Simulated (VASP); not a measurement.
# Electron bands of TiSe₂, by element

TiSe₂ (space group P3̄m1, No. 164); a = 3.552 Å and c = 6.265 Å. Computed with r²SCAN in VASP (9 × 9 × 5 k-points). The size of the dots shows how much of each state lies on each element, as shares of the weight projected on atoms.

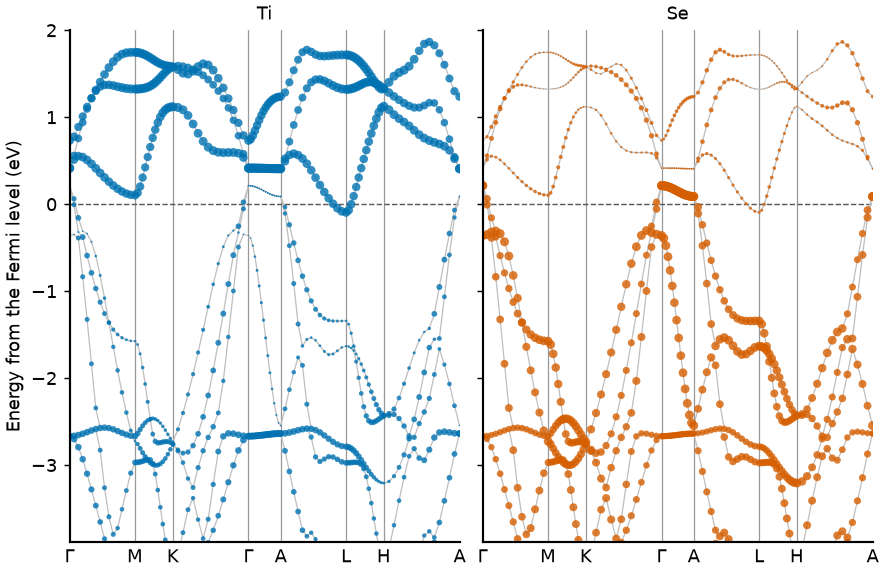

Within 0.3 eV of the Fermi level the states on these lines have 67 % of their weight on Se and 33 % on Ti. Spin–orbit coupling isn't included.

The run (VASP, SCF and bands, r2SCAN, TiSe2, 3 atoms, k-mesh 9×9×5, cutoff 400 eV) took 3 min on 2 MPI ranks of AMD EPYC 9R14 (Zen 4), shared host.
